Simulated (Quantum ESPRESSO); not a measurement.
**AlAs: optical spectrum from first principles**

Aim: the dielectric function of AlAs, and the optical constants that follow from it.

Program: Quantum ESPRESSO 7.5. Level of theory: DFT, PBE, plane waves with norm-conserving potentials (PseudoDojo), scalar-relativistic, independent-particle optical response without local fields and without the non-local commutator. Results are calculated unless marked as measured.

### 1. The structure

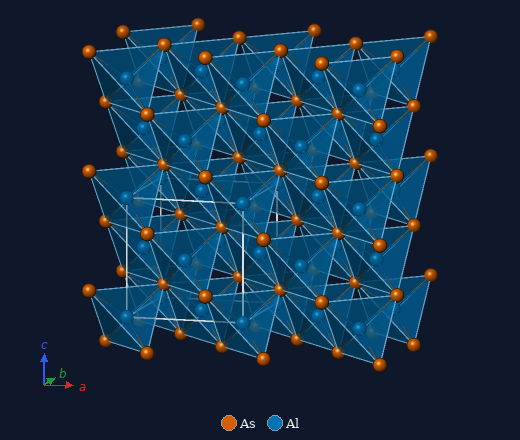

The cell as given, slightly off an axis (arsenic orange, aluminium blue). 2×1×2 cells are drawn. This picture shows the conventional cell, with its axes. Some periodic images of atoms are drawn too.

Coordinates:

```cif
data_structure
_symmetry_space_group_name_H-M 'F-43m'
_symmetry_Int_Tables_number 216
_cell_length_a 5.6608
_cell_length_b 5.6608
_cell_length_c 5.6608
_cell_angle_alpha 90.000
_cell_angle_beta 90.000
_cell_angle_gamma 90.000
_cell_volume 181.40
loop_
_atom_site_label
_atom_site_type_symbol
_atom_site_symmetry_multiplicity
_atom_site_Wyckoff_symbol
_atom_site_fract_x
_atom_site_fract_y
_atom_site_fract_z
_atom_site_occupancy
As1 As 4 c 0.25000 0.25000 0.25000 1
Al1 Al 4 a 0.00000 0.00000 0.00000 1
```

### 2. Ground state

First the ground state: is it a metal or has it a gap?

This step: DFT, PBE, plane waves with norm-conserving potentials (PseudoDojo), scalar-relativistic, ground state (Quantum ESPRESSO 7.5).

Input file scf.in:

```
&control
  calculation = 'scf'
  prefix = 'x'
  outdir = './tmp'
  pseudo_dir = './'
  verbosity = 'high'
/
&system
  ibrav = 0
  nat = 2
  ntyp = 2
  ecutwfc = 70
  occupations = 'smearing'
  smearing = 'fd'
  degauss = 0.003675
  nbnd = 13
/
&electrons
  conv_thr = 1e-09
  electron_maxstep = 100
/
ATOMIC_SPECIES
  As 1.0 As.upf
  Al 1.0 Al.upf
CELL_PARAMETERS angstrom
  0.000000000000 2.830400000000 2.830400000000
  2.830400000000 0.000000000000 2.830400000000
  2.830400000000 2.830400000000 0.000000000000
ATOMIC_POSITIONS crystal
  As 0.750000000000 0.750000000000 0.750000000000
  Al 0.000000000000 0.000000000000 0.000000000000
K_POINTS automatic
  7 7 7 0 0 0
```

The run is started by

```
$ mpirun -n 4 pw.x -nk 4 -in scf.in
```

What it wrote:

```text
for quantum simulation of materials; please cite

     using ibrav=0 with symmetry is DISCOURAGED, use correct ibrav instead

     G-vector sticks info
     --------------------
     sticks:   dense  smooth     PW     G-vecs:    dense   smooth      PW
     Sum        1111    1111    313                24213    24213    3839

     Using Slab Decomposition

     bravais-lattice index     =            0
     lattice parameter (alat)  =       7.5642  a.u.
     unit-cell volume          =     306.0343 (a.u.)^3
     number of atoms/cell      =            2
     number of atomic types    =            2
     number of electrons       =        18.00
     number of Kohn-Sham states=           13
     kinetic-energy cutoff     =      70.0000  Ry
     charge density cutoff     =     280.0000  Ry
     scf convergence threshold =      1.0E-09
     mixing beta               =       0.7000
     number of iterations used =            8  plain     mixing
     Exchange-correlation= PBE
                           (   1   4   3   4   0   0   0)

     celldm(1)=   7.564177  celldm(2)=   0.000000  celldm(3)=   0.000000
     celldm(4)=   0.000000  celldm(5)=   0.000000  celldm(6)=   0.000000

     crystal axes: (cart. coord. in units of alat)
               a(1) = (   0.000000   0.707107   0.707107 )
               a(2) = (   0.707107   0.000000   0.707107 )
               a(3) = (   0.707107   0.707107   0.000000 )

     reciprocal axes: (cart. coord. in units 2 pi/alat)
               b(1) = ( -0.707107  0.707107  0.707107 )
               b(2) = (  0.707107 -0.707107  0.707107 )
               b(3) = (  0.707107  0.707107 -0.707107 )

     ./As.upf
     Pseudo is Norm-conserving + core correction, Zval = 15.0
     Generated using ONCVPSP code by D. R. Hamann
     Using radial grid of 1358 points,  6 beta functions with:
                l(1) =   0
                l(2) =   0
                l(3) =   1
                l(4) =   1
                l(5) =   2
                l(6) =   2

     ./Al.upf
     Pseudo is Norm-conserving + core correction, Zval =  3.0
     Generated using ONCVPSP code by D. R. Hamann
     Using radial grid of 1876 points,  6 beta functions with:
                l(1) =   0
                l(2) =   0
                l(3) =   1
                l(4) =   1
                l(5) =   2
                l(6) =   2

     atomic species   valence    mass     pseudopotential
     As               15.00     1.00000     As( 1.00)
     Al                3.00     1.00000     Al( 1.00)

     24 Sym. Ops. (no inversion) found

                                    s                        frac. trans.

     [... symmetry matrices left out ...]
   Cartesian axes

     site n.     atom                  positions (alat units)
         1        As     tau(   1) = (   1.0606602   1.0606602   1.0606602  )
         2        Al     tau(   2) = (   0.0000000   0.0000000   0.0000000  )

   Crystallographic axes

     site n.     atom                  positions (cryst. coord.)
         1        As     tau(   1) = (  0.7500000  0.7500000  0.7500000  )
         2        Al     tau(   2) = (  0.0000000  0.0000000  0.0000000  )

     number of k points=    20  Fermi-Dirac smearing, width (Ry)=  0.0037
                       cart. coord. in units 2pi/alat
        k(    1) = (   0.0000000   0.0000000   0.0000000), wk =   0.0058309
        k(    2) = (   0.1010153   0.1010153  -0.1010153), wk =   0.0466472
        k(    3) = (   0.2020305   0.2020305  -0.2020305), wk =   0.0466472
        k(    4) = (   0.3030458   0.3030458  -0.3030458), wk =   0.0466472
        k(    5) = (   0.2020305  -0.0000000   0.0000000), wk =   0.0349854
        k(    6) = (   0.3030458   0.1010153  -0.1010153), wk =   0.1399417
        k(    7) = (   0.4040610   0.2020305  -0.2020305), wk =   0.1399417
        k(    8) = (  -0.2020305  -0.4040610   0.4040610), wk =   0.1399417
        k(    9) = (  -0.1010153  -0.3030458   0.3030458), wk =   0.1399417
        k(   10) = (  -0.0000000  -0.2020305   0.2020305), wk =   0.0699708
        k(   11) = (   0.4040610  -0.0000000   0.0000000), wk =   0.0349854
        k(   12) = (   0.5050763   0.1010153  -0.1010153), wk =   0.1399417
        k(   13) = (  -0.1010153  -0.5050763   0.5050763), wk =   0.1399417
        k(   14) = (   0.0000000  -0.4040610   0.4040610), wk =   0.0699708
        k(   15) = (   0.6060915  -0.0000000   0.0000000), wk =   0.0349854
        k(   16) = (  -0.0000000  -0.6060915   0.6060915), wk =   0.0699708
[...]
cryst. coord.
[...]
k(   13) = (  -0.0000000   0.2857143  -0.4285714), wk =   0.1399417
        k(   14) = (  -0.0000000   0.2857143  -0.2857143), wk =   0.0699708
        k(   15) = (   0.0000000   0.4285714   0.4285714), wk =   0.0349854
        k(   16) = (   0.0000000   0.4285714  -0.4285714), wk =   0.0699708
        k(   17) = (   0.1428571   0.2857143   0.4285714), wk =   0.1399417
        k(   18) = (   0.1428571   0.2857143  -0.4285714), wk =   0.2798834
        k(   19) = (   0.1428571   0.4285714  -0.4285714), wk =   0.1399417
        k(   20) = (   0.1428571   0.4285714  -0.2857143), wk =   0.1399417

     Dense  grid:    24213 G-vectors     FFT dimensions: (  45,  45,  45)

     Initial potential from superposition of free atoms

     starting charge      17.9973, renormalised to      18.0000
     Starting wfcs are   13 randomized atomic wfcs

     Self-consistent Calculation

     iteration #  1     ecut=    70.00 Ry     beta= 0.70
     Davidson diagonalization with overlap

            54 MiB given to the printing process from OS
            23 MiB allocation reported by mallinfo(arena+hblkhd)
------------------
     ethr =  1.00E-02,  avg # of iterations =  4.6

     Threshold (ethr) on eigenvalues was too large:
     Diagonalizing with lowered threshold

     Davidson diagonalization with overlap

            55 MiB given to the printing process from OS
            26 MiB allocation reported by mallinfo(arena+hblkhd)
------------------
     ethr =  3.53E-04,  avg # of iterations =  2.8

     total energy              =    -216.82117214 Ry
     estimated scf accuracy    <       0.06444518 Ry

     iteration #  2     ecut=    70.00 Ry     beta= 0.70
     Davidson diagonalization with overlap

            64 MiB given to the printing process from OS
            29 MiB allocation reported by mallinfo(arena+hblkhd)
------------------
     ethr =  3.58E-04,  avg # of iterations =  2.0

     total energy              =    -216.83011734 Ry
     estimated scf accuracy    <       0.00664207 Ry

     iteration #  3     ecut=    70.00 Ry     beta= 0.70
     Davidson diagonalization with overlap

            67 MiB given to the printing process from OS
            30 MiB allocation reported by mallinfo(arena+hblkhd)
------------------
     ethr =  3.69E-05,  avg # of iterations =  3.0

     total energy              =    -216.83155402 Ry
     estimated scf accuracy    <       0.00049121 Ry

     iteration #  4     ecut=    70.00 Ry     beta= 0.70
     Davidson diagonalization with overlap

            67 MiB given to the printing process from OS
            31 MiB allocation reported by mallinfo(arena+hblkhd)
------------------
     ethr =  2.73E-06,  avg # of iterations =  3.6

     total energy              =    -216.83159984 Ry
     estimated scf accuracy    <       0.00000923 Ry

     iteration #  5     ecut=    70.00 Ry     beta= 0.70
     Davidson diagonalization with overlap

            68 MiB given to the printing process from OS
            32 MiB allocation reported by mallinfo(arena+hblkhd)
------------------
     ethr =  5.13E-08,  avg # of iterations =  2.5

     total energy              =    -216.83160274 Ry
     estimated scf accuracy    <       0.00000088 Ry

     iteration #  6     ecut=    70.00 Ry     beta= 0.70
     Davidson diagonalization with overlap

            68 MiB given to the printing process from OS
            32 MiB allocation reported by mallinfo(arena+hblkhd)
------------------
     ethr =  4.87E-09,  avg # of iterations =  2.0

     total energy              =    -216.83160291 Ry
     estimated scf accuracy    <       0.00000001 Ry

     iteration #  7     ecut=    70.00 Ry     beta= 0.70
     Davidson diagonalization with overlap

            69 MiB given to the printing process from OS
            33 MiB allocation reported by mallinfo(arena+hblkhd)
------------------
     ethr =  6.36E-11,  avg # of iterations =  4.2

     total energy              =    -216.83160292 Ry
     estimated scf accuracy    <          6.9E-09 Ry

     iteration #  8     ecut=    70.00 Ry     beta= 0.70
     Davidson diagonalization with overlap

            70 MiB given to the printing process from OS
            34 MiB allocation reported by mallinfo(arena+hblkhd)
------------------
     ethr =  3.84E-11,  avg # of iterations =  2.0

     End of self-consistent calculation

          k = 0.0000 0.0000 0.0000 (  2975 PWs)   bands (ev):

   -27.9781 -27.9781 -27.9781 -27.9659 -27.9659  -5.3682   6.5019   6.5019
     6.5019   8.5468  10.8014  10.8014  10.8014

     occupation numbers
     1.0000   1.0000   1.0000   1.0000   1.0000   1.0000   1.0000   1.0000
     1.0000   0.0000   0.0000   0.0000   0.0000

          k = 0.1010 0.1010-0.1010 (  3020 PWs)   bands (ev):

   -27.9807 -27.9807 -27.9800 -27.9695 -27.9695  -5.1699   4.7891   6.2989
     6.2989   9.3275  11.1500  11.1500  11.3970

     occupation numbers
     1.0000   1.0000   1.0000   1.0000   1.0000   1.0000   1.0000   1.0000
     1.0000   0.0000   0.0000   0.0000   0.0000

          k = 0.2020 0.2020-0.2020 (  3019 PWs)   bands (ev):

   -27.9808 -27.9805 -27.9805 -27.9693 -27.9693  -4.6373   2.6148   5.9383
     5.9383   9.0082  11.4261  11.4261  13.4746

     occupation numbers
     1.0000   1.0000   1.0000   1.0000   1.0000   1.0000   1.0000   1.0000
     1.0000   0.0000   0.0000   0.0000   0.0000

          k = 0.3030 0.3030-0.3030 (  3019 PWs)   bands (ev):

   -27.9809 -27.9793 -27.9793 -27.9698 -27.9698  -4.0575   1.1535   5.7083
     5.7083   8.6893  11.2353  11.2353  14.2741

     occupation numbers
     1.0000   1.0000   1.0000   1.0000   1.0000   1.0000   1.0000   1.0000
     1.0000   0.0000   0.0000   0.0000   0.0000

     [... further k points left out ...]

     the Fermi energy is     7.2625 ev

!    total energy              =    -216.83160292 Ry
     estimated scf accuracy    <          5.8E-11 Ry
     smearing contrib. (-TS)   =      -0.00000000 Ry
     internal energy E=F+TS    =    -216.83160292 Ry

     The total energy is F=E-TS. E is the sum of the following terms:
     one-electron contribution =    -134.98544412 Ry
     hartree contribution      =      74.89470027 Ry
     xc contribution           =     -49.70213303 Ry
     ewald contribution        =    -107.03872604 Ry

     convergence has been achieved in   8 iterations

     XML data file, charge density, pseudopotentials, collected wavefunctions

                                        0.00s GPU  (     172 calls)

=------------------------------------------------------------------------------=
   JOB DONE.
=------------------------------------------------------------------------------=
```

It took 4.1 s on 4 MPI ranks of Arm Neoverse V2, shared host; peak memory 0.07 GiB.

Read-outs, printed or worked out from the files:

* total energy: -216.8 Ry
* gap on the k-mesh: 1.550 eV
* direct gap on the mesh: 2.045 eV

There is a gap, 1.55 eV on this mesh (points off the mesh can give less), so no carriers' term is needed.

(Continued in part 2 of 2.)

[Machine, clock, banner and «Message from routine» lines are left out of the logs.]

[Logs are printed without paths, hosts, clocks, repeated set-up lines and the standing remarks that a program may print on its own settings, such as how far it seeks lower states.]

[Hosts, paths, dates, database ids (printed as entryN), source tags and the programs' standing remarks are cut or masked in the printed files.]
